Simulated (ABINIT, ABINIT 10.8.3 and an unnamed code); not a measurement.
## Do two plane-wave codes agree on GaAs (F-43m)?

At matched settings, how closely do two programs agree for GaAs (F-43m)?

Calculated with ABINIT 10.8.3 and the unnamed code; PBE and many-body steps on it, plane waves.

## 1. The starting structure

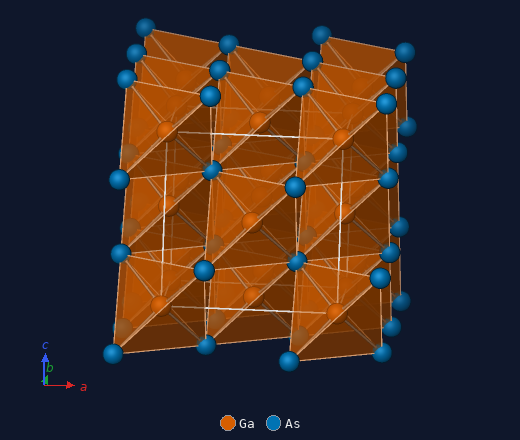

Start, viewed slightly off an axis; gallium orange, arsenic blue. 1×2×1 cells are drawn. This picture shows the conventional cell, with its axes. Some periodic images of atoms are drawn too.

The cell and positions come from the Crystallography Open Database and are kept as given unless a step says otherwise.

## 2. Empty states on the mesh, 4×4×4 mesh, 164 bands

This step: ABINIT 10.8.3; DFT, PBE, plane waves, norm-conserving pseudopotentials.

The sums over transitions need many empty states on a uniform mesh; this step solves for them.

Contents of run.abi:

```
acell 3*1.0 Angstrom
rprim 
  0.000000000000 2.826850000000 2.826850000000
  2.826850000000 0.000000000000 2.826850000000
  2.826850000000 2.826850000000 0.000000000000
ntypat 2
znucl 31 33
natom 2
typat 1 2
xred 
  0.000000000000 0.000000000000 0.000000000000
  0.250000000000 0.250000000000 0.250000000000
pp_dirpath "pseudos"
pseudos "Ga.upf, As.upf"
ecut 45
ngkpt 4 4 4
nshiftk 1
shiftk 0 0 0
kptopt 1
chksymbreak 0
irdden 1
istwfk *1
nband 164
prtvol 0
optdriver 6
gwr_task "HDIAGO"
paral_kgb 0
occopt 1
indata_prefix "in"
outdata_prefix "out"
tmpdata_prefix "tmp"
```

On the command line:

```
$ OMP_NUM_THREADS=1 mpirun -n 4 abinit run.abi > log
```

Numbers of over 12 decimals in the logs are rounded to 6 here.

Output:

```text
.Version 10.8.3 of ABINIT. v10.8.2 released Aug 2026.

 Symmetries : space group F-4 3 m (#216); Bravais cF (face-center cubic)
[... echo of the input left out ...]
== DATASET  1 ==================================================================
-   mpi_nproc: 4, omp_nthreads: 1 (-1 if OMP is not activated)

--- !DatasetInfo
iteration_state: {dtset: 1, }
dimensions: {natom: 2, nkpt: 8, mband: 164, nsppol: 1, nspinor: 1, nspden: 1, mpw: 4477, }
cutoff_energies: {ecut:  45.0, pawecutdg:  -1.0, }
[...]
Direct band gap semiconductor
 Fundamental gap:     0.508 (eV)
   VBM:     5.666 (eV) at k: [ 0.0000E+00,  0.0000E+00,  0.0000E+00]
   CBM:     6.174 (eV) at k: [ 0.0000E+00,  0.0000E+00,  0.0000E+00]
 Direct gap:         0.508 (eV) at k: [ 0.0000E+00,  0.0000E+00,  0.0000E+00]

== END DATASET(S) ==============================================================
================================================================================

 -outvars: echo values of variables after computation  --------
           etotal      0.0000000000E+00
            nband         164
             nkpt           8
          spgroup         216
 [... the other variables as echoed above ...]

 Calculation completed.
```

This step gave:

```yaml
gap: 0.5078 eV
k_of_the_valence_top: 0, 0, 0
k_of_the_conduction_bottom: 0, 0, 0
least_direct_gap: 0.5078 eV
k_points_computed: 8
lowest_point_of_the_top_converged_band_above_the_valence_top: 108.1874 eV
```

On this mesh the gap is 0.508 eV.

The density comes from a self-consistent run that is not shown.

## 3. Screening, 4×4×4 mesh, 77 bands, screening to 141.5 eV

The RPA dielectric matrix is built and inverted for each q.

This step: RPA screening on PBE, plane waves, norm-conserving pseudopotentials.

run.abi: that of step 2 with these lines changed.

```diff
@@ -20,10 +20,11 @@
 chksymbreak 0
-irdden 1
 istwfk *1
-nband 164
-prtvol 0
-optdriver 6
-gwr_task "HDIAGO"
-paral_kgb 0
 occopt 1
+irdwfk 1
+optdriver 3
+nband 77
+ecuteps 5.2
+inclvkb 2
+awtr 1
+symchi 1
 indata_prefix "in"
```

Output:

```text
.Version 10.8.3 of ABINIT. v10.8.2 released Aug 2026.

 Symmetries : space group F-4 3 m (#216); Bravais cF (face-center cubic)
[... echo of the input left out ...]
== DATASET  1 ==================================================================
-   mpi_nproc: 4, omp_nthreads: 1 (-1 if OMP is not activated)

--- !DatasetInfo
iteration_state: {dtset: 1, }
dimensions: {natom: 2, nkpt: 8, mband: 77, nsppol: 1, nspinor: 1, nspden: 1, mpw: 4477, }
cutoff_energies: {ecut:  45.0, pawecutdg:  -1.0, }
electrons: {nelect:   4.40000000E+01, charge:   0.00000000E+00, occopt:   1.00000000E+00, tsmear:   1.00000000E-02, }

 SCREENING: Calculation of the susceptibility and dielectric matrices

 Based on a program developped by R.W. Godby, V. Olevano, G. Onida, and L. Reining.
 Incorporated in ABINIT by V. Olevano, G.-M. Rignanese, and M. Torrent.
.Using double precision arithmetic ; gwpc =  8

[... cell and pseudopotentials left out ...]
--------------------------------------------------------------------------------

 ==== K-mesh for the wavefunctions ====
 Number of points in the irreducible wedge :     8
[... list of points left out ...]
 Together with 24 symmetry operations and time-reversal symmetry
 yields    64 points in the full Brillouin Zone.

 ==== Q-mesh for the screening function ====
 Number of points in the irreducible wedge :     8
[... list of points left out ...]
 Together with 24 symmetry operations and time-reversal symmetry
 yields    64 points in the full Brillouin Zone.

 setmesh: FFT mesh size selected  =    32x   32x   32
          total number of points  =        32768

 vcoul_init : cutoff-mode = AUXILIARY_FUNCTION
 q-points for optical limit:   1
     1)      0.000010    0.000020    0.000030

- screening: taking advantage of time-reversal symmetry
- Maximum band index for partially occupied states nbvw = 22
- Remaining bands to be divided among processors   nbcw = 55
- Number of bands treated by each node ~13

 Number of electrons calculated from density =   44.0000; Expected =   44.0000
 average of density, n =  0.144317
 r_s =    1.1827
 omega_plasma =   36.6450 [eV]

 calculating chi0 at frequencies [eV] :
  1    0.000000E+00    0.000000E+00
  2    0.000000E+00    3.664498E+01

--------------------------------------------------------------------------------
  q-point number  1        q = ( 0.000000, 0.000000, 0.000000) [r.l.u.]
--------------------------------------------------------------------------------
[... chi0 elements left out ...]
 For q-point:  0.000010 0.000020 0.000030
  dielectric constant = 140.2064
  dielectric constant without local fields = 149.5493

  Average fulfillment of the sum rule on Im[epsilon] for q-point    1 :     26.04  [%]
[... wings left out ...]
  q-point number  2        q = ( 0.250000, 0.000000, 0.000000) [r.l.u.]
--------------------------------------------------------------------------------
[... chi0 elements left out ...]
  Average fulfillment of the sum rule on Im[epsilon] for q-point    2 :     31.37  [%]

 [... 6 further q-points ...]
```

This step gave:

- ε∞ with local fields, on this mesh, along the program's q direction: 140.2
- the same without local fields: 149.5
- plasma frequency: 36.65 eV
- plane waves in the screening matrix: 169

Local fields lower ε∞ by 6 %. The value itself is an artefact of the mesh, where one narrow direct gap carries too much weight.

## 4. ABINIT, norm-conserving, Godby-Needs plasmon pole

The self-energy is evaluated for the states that the input lists, and the levels follow from it, in one-shot runs by the linearised quasiparticle equation.

This step: G0W0 on PBE, plane waves, norm-conserving pseudopotentials.

run.abi: that of step 3 with these lines changed.

```diff
@@ -23,8 +23,15 @@
 irdwfk 1
-optdriver 3
+optdriver 4
 nband 77
+gwcalctyp 0
+ecutsigx 45
+symsigma 1
+nkptgw 1
+kptgw 
+  0.0000000000 0.0000000000 0.0000000000
+bdgw 
+  20 26
 ecuteps 5.2
-inclvkb 2
-awtr 1
-symchi 1
+irdscr 1
+ppmodel 1
 indata_prefix "in"
```

Output:

```text
.Version 10.8.3 of ABINIT. v10.8.2 released Aug 2026.

 Symmetries : space group F-4 3 m (#216); Bravais cF (face-center cubic)
[... echo of the input left out ...]
== DATASET  1 ==================================================================
-   mpi_nproc: 4, omp_nthreads: 1 (-1 if OMP is not activated)

--- !DatasetInfo
iteration_state: {dtset: 1, }
dimensions: {natom: 2, nkpt: 8, mband: 77, nsppol: 1, nspinor: 1, nspden: 1, mpw: 4477, }
cutoff_energies: {ecut:  45.0, pawecutdg:  -1.0, }
electrons: {nelect:   4.40000000E+01, charge:   0.00000000E+00, occopt:   1.00000000E+00, tsmear:   1.00000000E-02, }

 SIGMA: Calculation of the GW corrections

 Based on a program developped by R.W. Godby, V. Olevano, G. Onida, and L. Reining.
 Incorporated in ABINIT by V. Olevano, G.-M. Rignanese, and M. Torrent.
.Using double precision arithmetic ; gwpc =  8

[... cell and pseudopotentials left out ...]
--------------------------------------------------------------------------------

 ==== K-mesh for the wavefunctions ====
 Number of points in the irreducible wedge :     8
[... list of points left out ...]
 Together with 24 symmetry operations and time-reversal symmetry
 yields    64 points in the full Brillouin Zone.

 ==== Q-mesh for screening function ====
 Number of points in the irreducible wedge :     8
[... list of points left out ...]
 Together with 24 symmetry operations and time-reversal symmetry
 yields    64 points in the full Brillouin Zone.

 vcoul_init : cutoff-mode = AUXILIARY_FUNCTION
 q-points for optical limit:   1
     1)      0.000010    0.000020    0.000030
 setmesh: FFT mesh size selected  =    45x   45x   45
          total number of points  =        91125

 Number of electrons calculated from density =   44.0000; Expected =   44.0000
 average of density, n =  0.144317
 r_s =    1.1827
 omega_plasma =   36.6450 [eV]

 === KS Band Gaps ===
  >>>> For spin  1
   Minimum direct gap =   0.5078 [eV], located at k-point      :   0.0000  0.0000  0.0000
   Fundamental gap    =   0.5078 [eV], Top of valence bands at :   0.0000  0.0000  0.0000
                                       Bottom of conduction at :   0.0000  0.0000  0.0000
 SIGMA fundamental parameters:
 PLASMON POLE MODEL  1
 number of plane-waves for SigmaX                 4477
 number of plane-waves for SigmaC and W            169
 number of plane-waves for wavefunctions          4477
 number of bands                                    77
 number of independent spin polarizations            1
 number of spinorial components                      1
 number of k-points in IBZ                           8
 number of q-points in IBZ                           8
 number of symmetry operations                      24
 number of k-points in BZ                           64
 number of q-points in BZ                           64
 number of frequencies for dSigma/dE                 9
 frequency step for dSigma/dE [eV]                0.25
 number of omega for Sigma on real axis              0
 max omega for Sigma on real axis  [eV]           0.00
 zcut for avoiding poles [eV]                     0.10

 EPSILON^-1 parameters (SCR file):
 dimension of the eps^-1 matrix on file            169
 dimension of the eps^-1 matrix used               169
 number of plane-waves for wavefunctions          4477
 number of bands                                    77
 number of q-points in IBZ                           8
 number of frequencies                               2
 number of real frequencies                          1
 number of imag frequencies                          1

 matrix elements of self-energy operator (all in [eV])

 Perturbative Calculation

--- !SelfEnergy_ee
iteration_state: {dtset: 1, }
kpoint     : [   0.000,    0.000,    0.000, ]
spin       : 1
KS_gap     :    0.508
QP_gap     :    1.161
Delta_QP_KS:    0.654
data: !SigmaeeData |
     Band     E0 <VxcDFT>   SigX SigC(E0)      Z dSigC/dE  Sig(E)    E-E0       E
       20   5.666 -14.357 -16.013   1.410   0.798  -0.254 -14.554  -0.197   5.470
       21   5.666 -14.357 -16.013   1.410   0.798  -0.254 -14.554  -0.197   5.470
       22   5.666 -14.357 -16.013   1.410   0.798  -0.254 -14.554  -0.197   5.470
       23   6.174 -14.700 -10.607  -3.523   0.802  -0.247 -14.243   0.457   6.631
       24   9.403 -11.528  -7.015  -4.130   0.802  -0.248 -11.221   0.307   9.710
       25   9.403 -11.528  -7.015  -4.130   0.802  -0.248 -11.221   0.307   9.710
       26   9.403 -11.528  -7.015  -4.130   0.802  -0.248 -11.221   0.307   9.710

== END DATASET(S) ==============================================================
================================================================================

 -outvars: echo values of variables after computation  --------
           etotal      0.0000000000E+00
            nband          77
             nkpt           8
          spgroup         216
 [... the other variables as echoed above ...]

 Calculation completed.
```

Numbers from this step:

```
G0W0 gap on the points computed              : 1.161 eV
starting gap on the mesh                     : 0.5078 eV
k of the valence top                         : 0, 0, 0
k of the conduction bottom                   : 0, 0, 0
Z at the valence top                         : 0.798
Z at the conduction bottom                   : 0.802
least direct G0W0 gap on the computed points : 1.161 eV
```

The gap on the mesh goes from 0.51 eV to 1.16 eV, a correction of +0.65 eV.

## 5. The unnamed code, norm-conserving, Godby-Needs plasmon pole

This step: unnamed code; G0W0 on PBE, plane waves, norm-conserving pseudopotentials.

G0W0 replaces the xc potential by the self-energy, built once from these orbitals. Only a window of levels is corrected, while the sums run over the empty bands that the input names.

Contents of input.yaml:

```yaml
crystal:
  lattice:
    - [0.0, 2.82685, 2.82685]
    - [2.82685, 0.0, 2.82685]
    - [2.82685, 2.82685, 0.0]
  atoms:
    - { symbol: Ga, position: [0.0, 0.0, 0.0] }
    - { symbol: As, position: [0.25, 0.25, 0.25] }
kpoints:
  mp_grid: { grid: [4, 4, 4] }
hamiltonian:
  xc: pbe
  pseudopotentials: { kind: nc, accuracy: stringent }
scf:
  occupations: { method: fixed }
gw:
  n_empty_bands: 55
  ecut_chi: 141.5
  qp_bands: [v2, c2]
  qp_kpoints: [[0.0, 0.0, 0.0]]
  screening: { model: godby_needs }
  pair_densities: pseudo
  plasmon_pole_fit_frequency: 36.645
basis:
  ecutwfc: 1224.51
```

On the command line:

```
$ dft run input.yaml --threads 4 --pin off --max-ram 7372MiB --backend cpu --events-out ev --progress --plain --runs-dir out
```

Output:

```text
Warning: basis.ecutwfc = 1224.51 eV is below the records' recommended 1551.049016 eV, and the density's cutoff is lower with it unless basis.ecutrho_ratio is high enough to keep the records' density cutoff: compare with a run at a higher cutoff
Warning: basis.ecutrho_ratio 4 (ecutrho = 4898.04 eV, dense FFT grid 48×48×48): the grid does not resolve the core-correction charge of As (measure 0.10 e/Å^2.5); warned from 0.08. The energy and each atom's force then go with where the atoms sit on the grid: [figures from the program's tests cut] If this deck is also warned that a cutoff or its ratio is below what is recommended, mend that before anything below. First try basis.xc_grid, which is 1 on this run (the dense grid itself), where it is not refused (2, then 3). Above 1 the core-correction charge is laid on the exchange–correlation grid, and this warning is never given, whether or not the level is enough: [rest of the remark cut]
Engine: dft, aarch64-unknown-linux-gnu
Pseudopotentials: kind: nc
Pseudopotential: Ga, nc, valence charge 21, recommended cutoff 1551.049016 eV (normal), Ga.nc.paw (PseudoDojo's, or run here from an input of PseudoDojo's; its table is named by hamiltonian.pseudopotentials.accuracy)
Pseudopotential: As, nc, valence charge 23, recommended cutoff 1414.992085 eV (normal), As.nc.paw (PseudoDojo's, or run here from an input of PseudoDojo's; its table is named by hamiltonian.pseudopotentials.accuracy)
Functional definition: PBE
  parameter kappa = 0.804
  parameter beta = 0.066725
  exchange = pbe_x(kappa = kappa, mu = beta*pi^2/3)
  correlation = pbe_c(beta = beta)
Crystal: 2 atoms, lattice volume = 45.179 Å³
Basis set: ecut = 1224.51 eV, 4477 PW (Γ)
Bands: 27, of which v1, the nominal top of the filled ones, is band 22 counted from 1 (21 counted from 0)
Symmetry: 24 space group operations
Space group: F-43m (ITA 216), of the structure as read, at distance tolerance 3.6e-5 Å
k-points: 8 of 64 (time reversal used)
Non-local potential: Ga, projectors of the file, l = 0: 2, l = 1: 2, l = 2: 2
Non-local potential: As, projectors of the file, l = 0: 2, l = 1: 2, l = 2: 2
Initial density: superposition of atomic densities (chi_scale 0.1, normalization cell, long waves kept (reshape's long-wave potential 0.00 eV rms))
Initial wavefunctions: pseudopotential atomic-orbital guess
Functional: x = pbe(κ = 0.804, μ = 0.219515), c = pbe(β = 0.066725)
SCF iter   1: F=—  HF=-15063.973095 eV  |F-HF|=—  |Δ(HF+E_count)|=         —  Δρ=5.60e-2  dr2=8.67e-1  ethr=3.10e-3  ⟨swp⟩=4.8  Hψ=776  notcnv=0  defer=18
preconditioner: auto → none  [insulator: Δε(μ)=0.382 eV  Ē_g=16.993 eV  n_scr=14 (ndim 8)  ℏωp=23.4 eV  f_vac=0.114  ε∞_Penn≈2.9]
SCF iter   2: F=—  HF=-15063.738387 eV  |F-HF|=—  |Δ(HF+E_count)|=   2.35e-1  Δρ=2.09e-2  dr2=1.18e-1  ethr=1.97e-3  ⟨swp⟩=3.8  Hψ=470  notcnv=0  defer=19
SCF iter   3: F=—  HF=-15063.721437 eV  |F-HF|=—  |Δ(HF+E_count)|=   1.69e-2  Δρ=9.12e-3  dr2=1.87e-2  ethr=2.69e-4  ⟨swp⟩=2.8  Hψ=300  notcnv=0  defer=20
SCF iter   4: F=—  HF=-15063.720397 eV  |F-HF|=—  |Δ(HF+E_count)|=   1.04e-3  Δρ=1.22e-3  dr2=2.21e-4  ethr=4.25e-5  ⟨swp⟩=3.0  Hψ=333  notcnv=0  defer=20
SCF iter   5: F=—  HF=-15063.720459 eV  |F-HF|=—  |Δ(HF+E_count)|=   6.22e-5  Δρ=3.94e-4  dr2=2.16e-5  ethr=5.03e-7  ⟨swp⟩=2.0  Hψ=391  notcnv=0  defer=20
SCF iter   6: F=—  HF=-15063.720468 eV  |F-HF|=—  |Δ(HF+E_count)|=   9.49e-6  Δρ=8.13e-5  dr2=9.30e-7  ethr=4.90e-8  ⟨swp⟩=2.6  Hψ=360  notcnv=0  defer=19
SCF iter   7: F=-15063.720470 eV  HF=-15063.720470 eV  |F-HF|=5.77e-8  |Δ(HF+E_count)|=   1.75e-6  Δρ=1.05e-5  dr2=2.37e-8  ethr=2.27e-10  ⟨swp⟩=10.0  Hψ=925  notcnv=0
SCF 1 converged in 7 iterations: F = -15063.720470 eV  dr2 = 2.37e-8
NSCF: frozen V_eff on 8 k-points
G₀W₀ screening: q 1/8
[... further progress lines ...]
NSCF: frozen V_eff on 1 k-points
SCF converged after 7 iterations
Free energy (F): -15063.720470 eV
Harris-Foulkes:  -15063.720470 eV  (|F-HF|=5.77e-8)
Internal energy: -15063.720470 eV  (E = F + TS)
E sigma→0 (E₀):  -15063.720470 eV
Fermi energy:    9.867946 eV
--- Per-component energies (eV) ---
  E_band       = -2101.201724
  E_kinetic    = 6982.753822
  E_local      = -16736.382795  (includes V_loc(G=0)·N_el)
  E_nonlocal   = -3718.706381
  E_hartree    = 6515.042173
  E_xc         = -1456.379333
  E_vxc        = -1658.949495  (∫ρ·V_xc dr)
  E_ewald      = -6650.047956
  E_smearing   = -0.000000  (= −TS)
  E_closure    = -0.000000  (closes the sum)
  Σ components = -15063.720470   (vs F -15063.720470, Δ=0.00e0)
--- Band table (eV; the first three rows and the last of 8) ---
  k-point 0: bands = [... 18 lower, -2.8648, 9.8679, 9.8679, 9.8679, 10.3667, 13.5766, 13.5766, 13.5766, ... 1 higher]
  k-point 1: bands = [... 18 lower, -2.1725, 5.7170, 9.1868, 9.1868, 11.3000, 14.4473, 14.4473, 15.8219, ... 1 higher]
  k-point 2: bands = [... 18 lower, -1.0975, 3.2119, 8.7214, 8.7214, 10.8496, 14.4883, 14.4883, 17.6216, ... 1 higher]
  k-point 7: bands = [... 18 lower, -0.2958, 3.2113, 6.3251, 6.5142, 14.4788, 14.5858, 15.2585, 15.9065, ... 1 higher]
--- G₀W₀: ω_p = 36.6450 eV, 64 q-points, 55 empty bands' worth ---
  eigenvalues of the whole cell's RPA ε∞ on this k-mesh (on a slab, of 1 + 4πα/V) = 146.0664, 146.0664, 146.0664; static W/v taken at q = 0 is 0.006846
  GN-PPA: 376708/1898179 pairs with Re ω̃² < 0 across q-mesh
  bands read: the sum over 77 bands ends inside a degenerate multiplet in 2 slots, whose members it reads at an even weight; the widest, k=1: bands 77 to 78 (counted from 1) at 1/2 each
    ik  band        ε_KS         Σx   Σc(E_QP)       V_xc       Z   E_QP_lin       E_QP  E_QP is
     0    21      9.8679   -16.1478     1.5371   -14.3419  0.7950     9.5987     9.5990  root
     0    22      9.8679   -16.1478     1.5371   -14.3419  0.7950     9.5987     9.5990  root
     0    23     10.3667   -10.6304    -3.6838   -14.7142  0.7997    10.7675    10.7667  root
     0    24     13.5766    -7.0504    -4.2375   -11.5323  0.7992    13.8213    13.8209  root
```

It took 5.4 s on 4 threads; peak memory 0.55 GiB; 20 s of CPU time.

Reading the cycles: dr2 is the Hartree energy of the density residual (eV), the measure of convergence; HF is the Harris–Foulkes estimate of the energy, which meets the free energy F at convergence.

Numbers from this step:

- G0W0 gap on the points computed: 1.168 eV
- starting gap on the mesh: 0.4987 eV
- Z at the valence top: 0.7950
- Z at the conduction bottom: 0.7997
- k of the valence top: 0, 0, 0
- k of the conduction bottom: 0, 0, 0
- gap by the linearised equation: 1.169 eV

Against G0W0 in ABINIT (4×4×4 mesh, 77 bands, screening to 141.5 eV, Godby-Needs plasmon pole), the gap moves by +0.007 eV.

(Continued in part 2 of 2.)

[Paths, hosts, dates, memory and timing lines, banners, echoed tables and standing remarks are left out of the program output.]

[Logs are printed without paths, hosts, clocks, repeated set-up lines and the standing remarks that a program may print on its own settings, such as how far it seeks lower states.]

[Runs of the session that timed out or met a known fault of the program may be left out.]

[Hosts, paths, dates, database ids (printed as entryN), source tags and the programs' standing remarks are cut or masked in the printed files.]

[G0W0 gaps are taken among the corrected bands and points alone; a level outside them can change the order at an edge.]

[Where the unnamed code stands beside ABINIT at settings called matched, ABINIT's density can come from a denser mesh and the files from another edition; pairs whose starting gaps differed by over 0.03 eV were left out, so agreement reads better than it is.]
